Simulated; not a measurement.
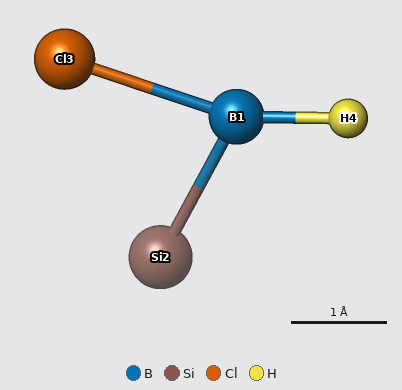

**Figure 1.** The structure as given in the input (ball-and-stick view, seen at a tilt; atoms are numbered from 1 in the order of the input). Bond lengths as drawn: B–Cl 1.91 Å, B–H 1.19 Å and B–Si 1.86 Å.

# Run report: BSiHCl, geometry relaxation

- system: BSiHCl, multiplicity 2
- method: UKS PBE-D4/def2-SVP

Figures and captions count atoms from 1; the log counts them from 0 in places.

## Input
```yaml
crystal:
  periodic: [false, false, false]
  atoms:
    - {symbol: B, position_ang: [-0.335420, 0.216702, -0.204368]}
    - {symbol: Si, position_ang: [1.077299, -0.985707, -0.203336]}
    - {symbol: Cl, position_ang: [0.187913, 0.387375, 1.624083]}
    - {symbol: H, position_ang: [-0.929791, 0.381639, -1.216379]}
basis:
  gaussian: {orbitals: def2-SVP}
magnetization: {spin_polarized: true, initial_magnetization: 1}
hamiltonian: {xc: pbe, dispersion: d4}
relax: {f_tol: 0.03, max_steps: 250}
```

Launched with:
```bash
dft run in.yaml --threads 2 --pin off --events-out ev --progress --plain --max-ram 4352MiB
```

## The program's output
```
Functional definition: PBE
  name "PBE"
  cite "Perdew, Burke & Ernzerhof, Phys. Rev. Lett. 77, 3865 (1996) doi:10.1103/PhysRevLett.77.3865"
  parent pbe
  parameter kappa = 0.804
  parameter beta = 0.06672455060314922
  exchange = pbe_x(kappa = kappa, mu = beta*pi^2/3)
  correlation = pbe_c(beta = beta)
603 factors; their error is unknown
mean field evaluation 1: about -21068.2685 eV, gradient 2.6e1 eV
mean field evaluation 2: about -21052.1140 eV, gradient 4.6e1 eV
mean field evaluation 4: about -21072.1607 eV, gradient 1.0e1 eV
mean field evaluation 8: about -21072.9165 eV, gradient 1.5e-1 eV
mean field evaluation 16: about -21072.8701 eV, gradient 1.0e-4 eV
mean field -21072.87009966 eV, -774.4136924580 hartree, gradient 6.5e-5 eV, S^2 0.752941; 3 other end points of the search recorded, 0 dependent functions left out
the calculation of the forces begins
reference -21072.87012708 eV, -774.4136934660 hartree; 19, 18 occupied and 36, 37 virtual orbitals, 603 factors
relax step   1: F+E_penalty+E_count = -21072.96744446 eV  Δ(F+E_penalty+E_count) = +0.000e0 eV  max|allowed force component| = 1.535e0 eV/Å  Δτ_max = 0.0000 Å  (61 SCF iters, accepted)
these checks for a lower state are left out or cut short: starts, cluster_reference, orbital_swaps, neighbouring_geometries, increment
603 factors; their error is unknown
mean field evaluation 32: about -21073.5206 eV, gradient 1.2e-5 eV
mean field -21073.52064822 eV, -774.4375996769 hartree, gradient 1.1e-5 eV, S^2 0.752989; 0 other end points of the search recorded, 0 dependent functions left out
the calculation of the forces begins
reference -21073.52067557 eV, -774.4376006820 hartree; 19, 18 occupied and 36, 37 virtual orbitals, 603 factors
relax step   2: F+E_penalty+E_count = -21073.61761628 eV  Δ(F+E_penalty+E_count) = -6.502e-1 eV  max|allowed force component| = 1.200e0 eV/Å  Δτ_max = 0.1932 Å  (38 SCF iters, accepted)
these checks for a lower state are left out or cut short: starts, cluster_reference, orbital_swaps, neighbouring_geometries, increment
603 factors; their error is unknown
mean field -21073.77581825 eV, -774.4469770024 hartree, gradient 1.1e-5 eV, S^2 0.753058; 0 other end points of the search recorded, 0 dependent functions left out
the calculation of the forces begins
reference -21073.77584545 eV, -774.4469780018 hartree; 19, 18 occupied and 36, 37 virtual orbitals, 603 factors
relax step   3: F+E_penalty+E_count = -21073.87284575 eV  Δ(F+E_penalty+E_count) = -2.552e-1 eV  max|allowed force component| = 8.203e-1 eV/Å  Δτ_max = 0.1940 Å  (34 SCF iters, accepted)
these checks for a lower state are left out or cut short: starts, cluster_reference, orbital_swaps, neighbouring_geometries, increment
603 factors; their error is unknown
mean field -21073.80687603 eV, -774.4481183548 hartree, gradient 9.4e-6 eV, S^2 0.753045; 0 other end points of the search recorded, 0 dependent functions left out
the calculation of the forces begins
reference -21073.80690318 eV, -774.4481193525 hartree; 19, 18 occupied and 36, 37 virtual orbitals, 603 factors
relax step   4: F+E_penalty+E_count = -21073.90385990 eV  Δ(F+E_penalty+E_count) = -3.101e-2 eV  max|allowed force component| = 3.632e-1 eV/Å  Δτ_max = 0.0338 Å  (33 SCF iters, accepted)
these checks for a lower state are left out or cut short: starts, cluster_reference, orbital_swaps, neighbouring_geometries, increment
603 factors; their error is unknown
mean field -21073.81311500 eV, -774.4483476325 hartree, gradient 1.0e-5 eV, S^2 0.753024; 0 other end points of the search recorded, 0 dependent functions left out
the calculation of the forces begins
reference -21073.81314209 eV, -774.4483486284 hartree; 19, 18 occupied and 36, 37 virtual orbitals, 603 factors
relax step   5: F+E_penalty+E_count = -21073.91009678 eV  Δ(F+E_penalty+E_count) = -6.237e-3 eV  max|allowed force component| = 5.950e-2 eV/Å  Δτ_max = 0.0130 Å  (32 SCF iters, accepted)
these checks for a lower state are left out or cut short: starts, cluster_reference, orbital_swaps, neighbouring_geometries, increment
603 factors; their error is unknown
mean field -21073.81289450 eV, -774.4483395295 hartree, gradient 1.1e-5 eV, S^2 0.753021; 0 other end points of the search recorded, 0 dependent functions left out
the calculation of the forces begins
reference -21073.81292162 eV, -774.4483405260 hartree; 19, 18 occupied and 36, 37 virtual orbitals, 603 factors
relax step   6: F+E_penalty+E_count = -21073.90989208 eV  Δ(F+E_penalty+E_count) = +2.047e-4 eV  max|allowed force component| = 1.003e-1 eV/Å  Δτ_max = 0.0093 Å  (33 SCF iters, rejected (line search))
these checks for a lower state are left out or cut short: starts, cluster_reference, orbital_swaps, neighbouring_geometries, increment
603 factors; their error is unknown
mean field evaluation 64: about -21073.8606 eV, gradient 1.9e-1 eV
mean field -21073.81338084 eV, -774.4483574022 hartree, gradient 2.6e-5 eV, S^2 0.753024; 0 other end points of the search recorded, 0 dependent functions left out
the calculation of the forces begins
reference -21073.81340795 eV, -774.4483583983 hartree; 19, 18 occupied and 36, 37 virtual orbitals, 603 factors
relax step   7: F+E_penalty+E_count = -21073.91036296 eV  Δ(F+E_penalty+E_count) = -2.662e-4 eV  max|allowed force component| = 1.146e-2 eV/Å  Δτ_max = 0.0046 Å  (27 SCF iters, accepted)
```

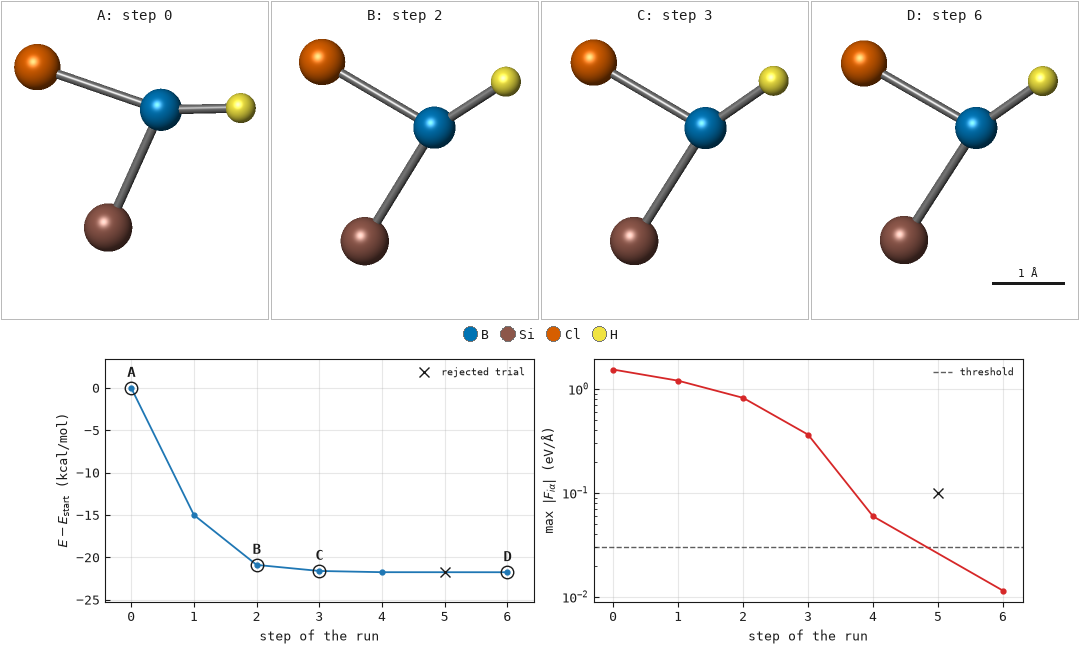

**Figure 2.** Frames of the relaxation (ball-and-stick view, seen at a tilt) above the curves, on which the letters mark them (the first geometry is step 0 here and step 1 in the log).

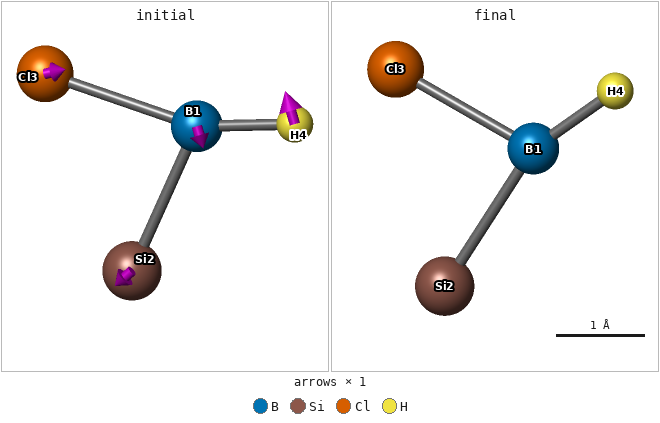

**Figure 3.** Before (left) and after (right) the relaxation, at one scale (ball-and-stick view, seen at a tilt). The pink arrows give the displacements, at true length. The atom that moves furthest after the best rigid fit is H4 (0.39 Å). Largest moves by element: H 0.39 Å, Si 0.28 Å, B 0.26 Å, Cl 0.25 Å. Among the contacts that change: B1–Si2 1.855 → 1.935 Å, B1–Cl3 1.910 → 1.867 Å, B1–H4 1.185 → 1.207 Å. Among the angles that change: Cl3–B1–H4 160.5° → 117.9°, Si2–B1–H4 118.2° → 158.7°, Si2–B1–Cl3 81.3° → 83.4°. The energy falls by 21.7 kcal/mol in 6 geometry steps. Largest force component: 1.5 eV/Å at the start, 0.011 eV/Å at the end. The line search rejected the trial step at point 5 (counted from 0) and went back. (Atoms are counted from 1 in the order of the input.)

```
603 factors; their error is unknown
mean field -21073.81338084 eV, -774.4483574022 hartree, gradient 2.6e-5 eV, S^2 0.753024; 1 other end points of the search recorded, 0 dependent functions left out
the calculation of the forces begins
reference -21073.81340795 eV, -774.4483583983 hartree; 19, 18 occupied and 36, 37 virtual orbitals, 603 factors
Total energy: -21073.91039006 eV, -774.4519224254 hartree
Atom 0 at    -0.214680     0.055888    -0.376472 Å, force     0.011103    -0.011463    -0.006041 eV/Å
Atom 1 at     1.289237    -1.128593    -0.091925 Å, force    -0.004400     0.004472     0.002178 eV/Å
Atom 2 at     0.032941     0.454162     1.430761 Å, force    -0.000073     0.000850     0.002347 eV/Å
Atom 3 at    -1.107496     0.618552    -0.962364 Å, force    -0.006631     0.006142     0.001516 eV/Å
Dipole moment:    -0.045686     0.017115    -0.064623 e Å
```

## Trajectory as extended XYZ (Å, eV, eV/Å), 7 frames, from step=1 to step=7
```
4
Properties=species:S:1:pos:R:3:forces:R:3 step=1 energy=-21072.96744
B    -0.3354    0.2167   -0.2044    0.7088  -0.5897   0.0410
Si    1.0773   -0.9857   -0.2033    1.5351  -1.2132   0.2780
Cl    0.1879    0.3874    1.6241   -0.8276   0.5054  -0.5911
H    -0.9298    0.3816   -1.2164   -1.4163   1.2975   0.2721
4
Properties=species:S:1:pos:R:3:forces:R:3 step=2 energy=-21073.61762
B    -0.2666    0.1379   -0.2642   -0.0980  -0.2187  -0.8966
Si    1.1981   -1.0699   -0.1480    0.5766  -0.4330   0.1718
Cl    0.1247    0.4203    1.5621   -0.5060   0.2707  -0.4749
H    -1.0562    0.5117   -1.1499    0.0274   0.3810   1.1997
4
Properties=species:S:1:pos:R:3:forces:R:3 step=3 energy=-21073.87285
B    -0.2043    0.0556   -0.3510   -0.8203   0.5359  -0.4821
Si    1.2935   -1.1382   -0.1095    0.0680  -0.0236   0.1016
Cl    0.0352    0.4635    1.4641   -0.0188  -0.0779  -0.2784
H    -1.1245    0.6191   -1.0035    0.7711  -0.4344   0.6589
4
Properties=species:S:1:pos:R:3:forces:R:3 step=4 energy=-21073.90386
B    -0.2082    0.0533   -0.3677   -0.3544   0.2303  -0.2120
Si    1.2968   -1.1376   -0.0995   -0.0336   0.0410   0.0368
Cl    0.0273    0.4614    1.4382    0.0249  -0.0447  -0.0696
H    -1.1160    0.6229   -0.9710    0.3632  -0.2267   0.2447
4
Properties=species:S:1:pos:R:3:forces:R:3 step=5 energy=-21073.91010
B    -0.2162    0.0584   -0.3729    0.0566  -0.0595  -0.0336
Si    1.2892   -1.1290   -0.0933   -0.0273   0.0217  -0.0047
Cl    0.0336    0.4539    1.4316   -0.0096   0.0164   0.0246
H    -1.1067    0.6168   -0.9654   -0.0197   0.0214   0.0137
4
Properties=species:S:1:pos:R:3:forces:R:3 step=6 energy=-21073.90989 accepted=F
B    -0.2119    0.0529   -0.3789   -0.1003   0.0892   0.0143
Si    1.2865   -1.1267   -0.0929    0.0820  -0.0593   0.0304
Cl    0.0319    0.4554    1.4319    0.0122  -0.0232  -0.0383
H    -1.1066    0.6184   -0.9601    0.0061  -0.0068  -0.0064
4
Properties=species:S:1:pos:R:3:forces:R:3 step=7 energy=-21073.91036
B    -0.2147    0.0559   -0.3765    0.0111  -0.0115  -0.0060
Si    1.2892   -1.1286   -0.0919   -0.0044   0.0045   0.0022
Cl    0.0329    0.4542    1.4308   -0.0001   0.0008   0.0023
H    -1.1075    0.6186   -0.9624   -0.0066   0.0061   0.0015
```

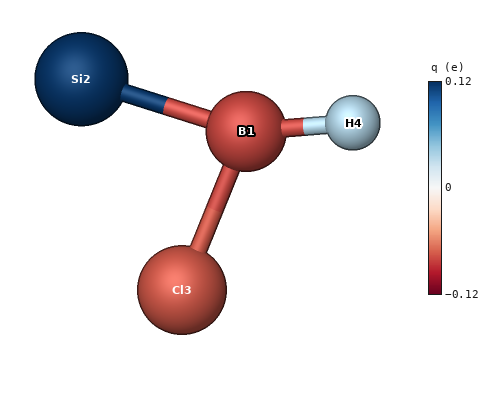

**Figure 4.** Mulliken charges, as the colour of each atom (ball-and-stick view, seen at a tilt; atoms are numbered from 1 in the order of the input). By element: B −0.08, Si +0.12, Cl −0.07 and H +0.04 e.

## Key numbers

```json
{"quantity": "outcome", "value": "converged"}
{"quantity": "total energy", "value": "−21073.9104 eV"}
{"quantity": "mean-field energy", "value": "−21073.8134 eV"}
{"quantity": "dispersion energy", "value": "−0.0970 eV"}
{"quantity": "⟨S²⟩", "value": "0.753"}
{"quantity": "SCF solution under orbital rotations", "value": "stable"}
{"quantity": "largest force (length of the vector) at the end", "value": "0.017 eV/Å"}
{"quantity": "dipole moment", "value": "0.39 D"}
{"quantity": "hardware", "value": "2 threads of Arm Neoverse V1, 23 GiB of memory available, shared host"}
{"quantity": "wall time", "value": "9.5 s (CPU time 17 s)"}
{"quantity": "peak memory", "value": "0.32 GiB"}
```
